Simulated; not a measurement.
# Single-point calculation of Lu2InNi2

System: Lu2InNi2 (Cmmm, 5 atoms in the cell).
Method: DFT, PBEsol, plane waves, PAW, no spin polarisation.

The structure derives from a Materials Project entry. Figures and captions count atoms from 1; the log counts them from 0 in places.

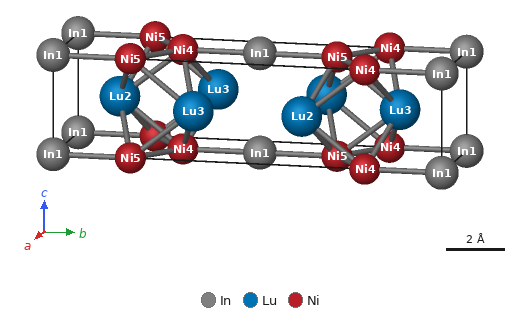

The structure (ball-and-stick view of the cell 2 times as large as that of the calculation, set on its symmetry axes, seen slightly off an axis; atoms are numbered from 1 in the order of the input). An atom can appear more than once, as a periodic image. Near neighbours in the periodic cell (some may lie outside the picture): In has 2 Ni at 2.75 Å; Lu has 6 Ni at 2.72 to 2.86 Å; Ni has 1 In at 2.75 Å, 6 Lu at 2.72 to 2.86 Å and 2 Ni at 2.38 Å.

## Input
```yaml
crystal:
  lattice:
    - [1.9033949783, -6.9343023295, 0.0]
    - [1.9033949783, 6.9343023295, 0.0]
    - [0.0, 0.0, 3.5256452496]
  atoms:
    - { symbol: In, position: [0.0, 0.0, 0.0] }
    - { symbol: Lu, position: [0.360541609, 0.639458391, 0.5] }
    - { symbol: Lu, position: [0.639458391, 0.360541609, 0.5] }
    - { symbol: Ni, position: [0.1982164746, 0.8017835254, 0.0] }
    - { symbol: Ni, position: [0.8017835254, 0.1982164746, 0.0] }
kpoints:
  mp_grid: { grid: [8, 8, 10] }
hamiltonian:
  xc: pbesol
scf:
  occupations: { method: tetrahedron_uncorrected }
output:
  forces: true
  eigenvalues: true
  stress: true
accuracy: low
```

Hardware: 8 threads of Intel Xeon (Granite Rapids), 32 GiB of memory available, shared host.

Launched with:
```bash
dft run input.yaml --threads 8 --pin off --max-ram 14336MiB --backend cpu --events-out ev --progress --plain --runs-dir out
```

## Output
```
Engine: dft, x86_64-unknown-linux-gnu
Pseudopotentials: kind: paw
Pseudopotential: In, paw, valence charge 13, recommended cutoff 420 eV (normal), In.paw
Pseudopotential: Lu, paw, valence charge 25, recommended cutoff 420 eV (normal), Lu.paw
Pseudopotential: Ni, paw, valence charge 18, recommended cutoff 420 eV (normal), Ni.paw
Functional definition: PBEsol
  exchange = pbesol_x
  correlation = pbesol_c
Crystal: 5 atoms, lattice volume = 93.068 Å³
Basis set: ecut = 420 eV, 1807 PW (Γ), exchange–correlation on 100×100×48 points (8 copies of the dense FFT grid, shifted against one another)
Bands: 60, of which v1, the nominal top of the filled ones, is band 50 counted from 1 (49 counted from 0)
Symmetry: 8 space group operations
Space group: Cmmm (ITA 65), of the structure as read, at distance tolerance 4.5e-5 Å
k-points: 126 of 640
Non-local potential: In, projectors of the file, l = 0: 2, l = 1: 2, l = 2: 2, l = 3: 2
Non-local potential: Lu, projectors of the file, l = 0: 3, l = 1: 2, l = 2: 2, l = 3: 3
Non-local potential: Ni, projectors of the file, l = 0: 3, l = 1: 2, l = 2: 3, l = 3: 1
PAW form: soft (Blöchl's): semilocal exchange-correlation on the pseudo side does not see the compensation charge
PAW frozen core: In, regenerated for the run's functional, and the local potential with it (the file was generated under x = pbe(κ = 0.804, μ = 0.2195149727645171), c = pbe(β = 0.06672455060314922))
PAW frozen core: Lu, regenerated for the run's functional, and the local potential with it (the file was generated under x = pbe(κ = 0.804, μ = 0.2195149727645171), c = pbe(β = 0.06672455060314922))
PAW frozen core: Ni, regenerated for the run's functional, and the local potential with it (the file was generated under x = pbe(κ = 0.804, μ = 0.2195149727645171), c = pbe(β = 0.06672455060314922))
PAW one-centre angular grid: In, 590 points (default); XC on 64 Gauss nodes
PAW one-centre angular grid: Lu, 590 points (default); XC on 64 Gauss nodes
PAW one-centre angular grid: Ni, 590 points (default); XC on 64 Gauss nodes
Initial density: superposition of atomic densities (neutral atoms: chi_scale 0, normalization atom), corrected by the library's trained network
Initial wavefunctions: pseudopotential atomic-orbital guess
Functional: x = pbesol(κ = 0.804, μ = 0.12345679012345678), c = pbesol(β = 0.046)
SCF iter   1: F=—  HF=-46361.045105 eV  |F-HF|=—  |Δ(HF+E_count)|=         —  Δρ=2.67e-2  dr2=5.64e-1  ethr=1.77e-3  ⟨swp⟩=5.4  Hψ=32743  notcnv=0  defer=19
preconditioner: auto → Kerker (q_TF=auto, 2.757 Å⁻¹)  [metal: no gap  n_scr=32 (ndim 8)  ℏωp=34.2 eV  f_vac=0.000]
SCF iter   2: F=—  HF=-46361.157707 eV  |F-HF|=—  |Δ(HF+E_count)|=   1.13e-1  Δρ=5.02e-2  dr2=1.69e0  ethr=5.70e-4  ⟨swp⟩=3.8  Hψ=16879  notcnv=0  defer=468  recentre
SCF iter   3: F=—  HF=-46361.001657 eV  |F-HF|=—  |Δ(HF+E_count)|=   1.56e-1  Δρ=2.02e-3  dr2=5.84e-3  ethr=5.70e-4  ⟨swp⟩=3.0  Hψ=12308  notcnv=0  defer=468
SCF iter   4: F=—  HF=-46361.001661 eV  |F-HF|=—  |Δ(HF+E_count)|=   4.08e-6  Δρ=9.01e-4  dr2=1.54e-3  ethr=5.90e-6  ⟨swp⟩=3.0  Hψ=22729  notcnv=0  defer=466
SCF iter   5: F=—  HF=-46361.001326 eV  |F-HF|=—  |Δ(HF+E_count)|=   3.35e-4  Δρ=6.78e-4  dr2=6.27e-4  ethr=1.55e-6  ⟨swp⟩=3.0  Hψ=13977  notcnv=0  defer=466
SCF iter   6: F=—  HF=-46361.001191 eV  |F-HF|=—  |Δ(HF+E_count)|=   1.35e-4  Δρ=6.21e-4  dr2=2.92e-4  ethr=6.34e-7  ⟨swp⟩=3.2  Hψ=14514  notcnv=0  defer=466
SCF iter   7: F=—  HF=-46361.001164 eV  |F-HF|=—  |Δ(HF+E_count)|=   2.65e-5  Δρ=4.21e-4  dr2=1.44e-4  ethr=2.95e-7  ⟨swp⟩=2.7  Hψ=11173  notcnv=0  defer=466
SCF iter   8: F=—  HF=-46361.001159 eV  |F-HF|=—  |Δ(HF+E_count)|=   4.88e-6  Δρ=2.42e-4  dr2=4.50e-5  ethr=1.45e-7  ⟨swp⟩=2.0  Hψ=9042  notcnv=0  defer=466
SCF iter   9: F=—  HF=-46361.001153 eV  |F-HF|=—  |Δ(HF+E_count)|=   5.96e-6  Δρ=3.95e-5  dr2=1.24e-6  ethr=4.55e-8  ⟨swp⟩=2.9  Hψ=11463  notcnv=0  defer=466
SCF iter  10: F=-46361.001153 eV  HF=-46361.001153 eV  |F-HF|=4.73e-8  |Δ(HF+E_count)|=   6.16e-9  Δρ=6.39e-6  dr2=5.10e-8  ethr=1.01e-10  ⟨swp⟩=10.0  Hψ=54322  notcnv=0
SCF 1 converged in 10 iterations: F = -46361.001153 eV  dr2 = 5.10e-8
  greatest PAW one-centre occupation: 1.001 electrons in one spin orbital (limit 2), on the Ni atom at site 4 (counted from 0), in its partial waves of l = 1
```

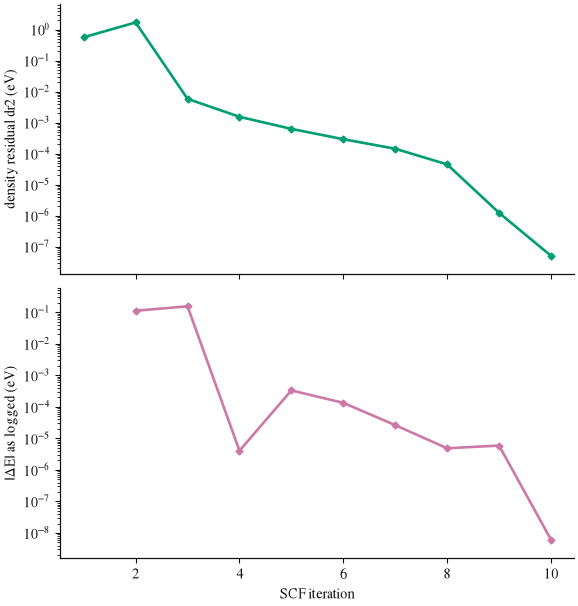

Convergence of the self-consistent field: density residual dr2 and size of the energy change against the SCF iteration. The residual comes down, with one marked jump up, by a factor of about 3, at step 2.

```
SCF converged after 10 iterations
Free energy (F): -46361.001153 eV
Harris-Foulkes:  -46361.001153 eV  (|F-HF|=4.73e-8)
Internal energy: -46361.001094 eV  (E = F + TS)
E sigma→0 (E₀):  -46361.001153 eV
Entropy (-TS):   -0.000059 eV (-0.012 meV/atom)
Fermi energy:    15.743515 eV
--- Per-component energies (eV) ---
  E_band       = -493.278030
  E_kinetic    = 1658.206241
  E_local      = -23372.508534  (includes V_loc(G=0)·N_el)
  E_nonlocal   = 2806.580532
  E_hartree    = 9956.327080
  E_xc         = -819.096880
  E_vxc        = -838.438347  (∫ρ·V_xc dr)
  E_paw        = -21788.533108  (= ΣΔE_a)
  E_vpaw       = -659.787471  (= ΣTr[D̂ρ^β])
  E_aug_tail   = 0.001107  (compensation charges beyond the density's cutoff)
  E_ewald      = -14804.992347
  E_core_change = 3.014815  (= ΣΔE_core)
  E_smearing   = -0.000059  (= −TS)
  E_closure    = 0.000000  (closes the sum)
  Σ components = -46361.001153   (vs F -46361.001153, Δ=0.00e0)
--- Forces (eV/Å), atoms counted from 1 ---
  atom   1  In     0.00000000    -0.00000000     0.00000000
  atom   2  Lu     0.00000000    -0.02213976     0.00000000
  atom   3  Lu    -0.00000000     0.02213976     0.00000000
  atom   4  Ni     0.00000000    -0.00023764     0.00000000
  atom   5  Ni    -0.00000000     0.00023764     0.00000000
  max |Σ_I F_I| component: 1.10e-29 eV/Å
--- Stress (GPa, compression-positive) ---
        0.113312      -0.000000      -0.000000
       -0.000000      -0.083108       0.000000
       -0.000000       0.000000       0.235347
  P = ⅓ Tr σ = 0.0885 GPa (0.885 kbar)
--- Band table (eV; the first three rows and the last of 126) ---
  k-point 0: bands = ["-87.0220", "-87.0019", "-47.6406", "-47.5951", "-47.5768", "-47.5540", "-47.5291", "-47.4982", "-40.0320", "-40.0249", "-10.8838", "-10.7427", "-10.7083", "-10.7005", "-10.6377", "-10.6207", "1.5193", "1.6204", "1.6663", "1.6738", "1.6998", "7.3695", "10.8556", "10.9358", "11.1213", "11.1358", "11.1377", "11.1398", "11.1413", "11.1450", "11.1498", "11.1692", "11.1719", "11.1831", "11.1858", "11.1862", "11.2120", "11.3195", "12.5359", "12.5478", "13.1272", "13.2596", "13.6898", "13.7211", "14.2448", "14.3004", "14.6390", "14.9623", "16.4659", "17.2770", "17.4686", "17.6955", "17.7208", "18.2116", "19.5608", "20.1455", "20.6450", "21.0861", "21.1143", "21.7272"]
  k-point 1: bands = ["-87.0220", "-87.0019", "-47.6406", "-47.5953", "-47.5769", "-47.5540", "-47.5291", "-47.4982", "-40.0312", "-40.0242", "-10.8805", "-10.7409", "-10.7065", "-10.6984", "-10.6626", "-10.6436", "1.5373", "1.6238", "1.6590", "1.6736", "1.6904", "7.5231", "10.8906", "11.0593", "11.1292", "11.1389", "11.1390", "11.1399", "11.1459", "11.1464", "11.1544", "11.1738", "11.1789", "11.1800", "11.1820", "11.1870", "11.2362", "11.3297", "12.5797", "12.5903", "13.0747", "13.3145", "13.6144", "13.7441", "14.2084", "14.3050", "14.6334", "14.9674", "16.4954", "17.1320", "17.5809", "17.6439", "17.6670", "18.0446", "19.5716", "19.6539", "20.3911", "20.5397", "20.6449", "22.7010"]
  k-point 2: bands = ["-87.0220", "-87.0019", "-47.6405", "-47.5958", "-47.5773", "-47.5540", "-47.5291", "-47.4981", "-40.0289", "-40.0223", "-10.8718", "-10.7364", "-10.7270", "-10.7033", "-10.7019", "-10.6926", "1.5791", "1.6381", "1.6400", "1.6662", "1.6730", "7.9712", "10.9799", "11.1203", "11.1373", "11.1435", "11.1457", "11.1506", "11.1538", "11.1582", "11.1664", "11.1665", "11.1797", "11.1802", "11.1861", "11.1893", "11.3609", "11.6087", "12.6693", "12.6775", "13.0184", "13.3745", "13.4396", "13.8325", "14.1260", "14.3233", "14.6046", "14.9698", "16.0083", "16.8728", "17.3978", "17.4915", "17.7775", "17.8740", "19.4142", "19.6420", "19.8070", "20.0053", "20.4116", "22.9120"]
  k-point 125: bands = ["-87.0219", "-87.0018", "-47.6404", "-47.5972", "-47.5784", "-47.5539", "-47.5290", "-47.4980", "-40.0221", "-40.0182", "-10.8844", "-10.8632", "-10.8054", "-10.7291", "-10.7222", "-10.6848", "1.5907", "1.6040", "1.6213", "1.6713", "1.7436", "10.2485", "11.1118", "11.1323", "11.1450", "11.1459", "11.1591", "11.1597", "11.1743", "11.1827", "11.1836", "11.1855", "11.1974", "11.1995", "11.2006", "11.2078", "11.3342", "11.9138", "12.6371", "12.9470", "13.1399", "13.1914", "13.3103", "13.8607", "14.1236", "14.4240", "14.4706", "14.4718", "14.6677", "16.0522", "16.0527", "16.1239", "18.2559", "18.9880", "19.1390", "19.4856", "20.9167", "21.7814", "22.1136", "22.2312"]
```

## Summary

| quantity | value |
| --- | --- |
| outcome | converged |
| space group (tolerance 0.01 Å) | Cmmm (65) |
| electrons treated | 99 |
| free energy | −46361.0012 eV |
| Fermi energy | 15.744 eV |
| gap on the k-point mesh | none (metallic) |
| pressure | 0.09 GPa |
| largest force (length of the vector) | 0.022 eV/Å |
| wall time | 3.6 s (CPU time 26 s) |
| peak memory | 0.97 GiB |

## Remarks

Settings chosen away from the usual ones: scf.occupations.width removed; scf.occupations.method set to tetrahedron_uncorrected (from gaussian); accuracy set to low; basis.ecutwfc removed. These settings are looser than, or depart from, a standard set-up, so the numbers are not reference values for this system. The input asks for low accuracy. The run has no spin polarisation, so a magnetic state may lie lower.
